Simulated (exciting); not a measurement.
Consider Na.

The calculation's input:

```
<input>
  <title>Na</title>
  <structure speciespath="./" tshift="false">
    <crystal scale="7.0077106546">
      <basevect>-0.577350269188 0.577350269188 0.577350269188</basevect>
      <basevect>0.577350269188 -0.577350269188 0.577350269188</basevect>
      <basevect>0.577350269188 0.577350269188 -0.577350269188</basevect>
    </crystal>
    <species speciesfile="Na.xml" rmt="2">
      <atom coord="0.000000000000 0.000000000000 0.000000000000"/>
    </species>
  </structure>
  <groundstate do="fromscratch" ngridk="9 9 9" rgkmax="7" gmaxvr="14" lmaxapw="10" lmaxmat="10" lmaxvr="8" xctype="LDA_PZ" stype="Methfessel-Paxton 1" swidth="0.00036749" nempty="8" ValenceRelativity="iora*" epsengy="1e-06" epspot="1e-06" maxscl="80" outputlevel="low"/>
  <properties>
    <chargedensityplot>
      <plot3d>
        <box grid="19 19 19">
          <origin coord="0 0 0"/>
          <point coord="1 0 0"/>
          <point coord="0 1 0"/>
          <point coord="0 0 1"/>
        </box>
      </plot3d>
    </chargedensityplot>
    <elfplot>
      <plot3d>
        <box grid="19 19 19">
          <origin coord="0 0 0"/>
          <point coord="1 0 0"/>
          <point coord="0 1 0"/>
          <point coord="0 0 1"/>
        </box>
      </plot3d>
    </elfplot>
    <exccplot>
      <plot3d>
        <box grid="19 19 19">
          <origin coord="0 0 0"/>
          <point coord="1 0 0"/>
          <point coord="0 1 0"/>
          <point coord="0 0 1"/>
        </box>
      </plot3d>
    </exccplot>
  </properties>
</input>
```

Run with:

```sh
OMP_NUM_THREADS=1 exciting_smp
```

Below, planes, directions and counts refer to the conventional cell (a = 4.28 Å, b = 4.28 Å, c = 4.28 Å, α = 90.00°, β = 90.00°, γ = 90.00°).

Space group Im-3m.

The calculation used exciting Kohn-Sham DFT of a periodic cell, LDA-PZ, all-electron LAPW+lo, shipped species files (exciting sodium).

**What will maps of the electron density and electron localisation function show?**

Na–Na (3.71 Å): the density is about 0.03 e/Å³ at the midpoint; the ELF is about 0.40 at the midpoint.

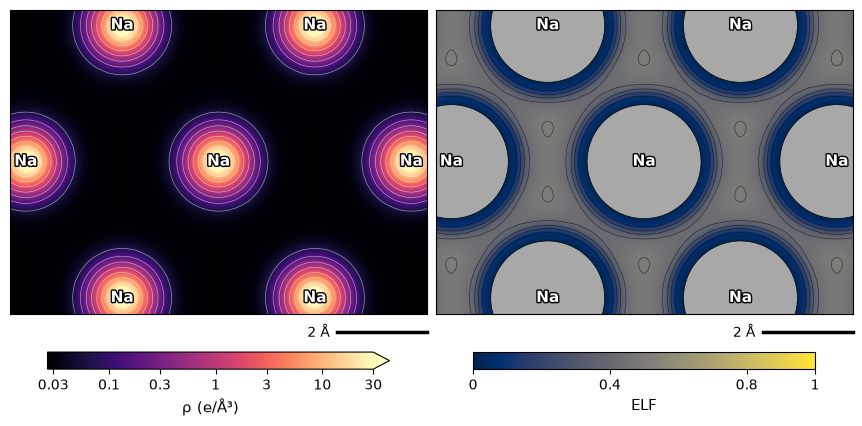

Computed electron density and electron localisation function on the (110) plane of the conventional cell, in this order. Grey discs cover the atomic cores in the ELF map. 

The calculation treats all electrons.

The exciting run behind this took 12 s of wall time on one thread of Intel Xeon 6975P-C (Granite Rapids). The host was shared with other jobs, which can slow a run.
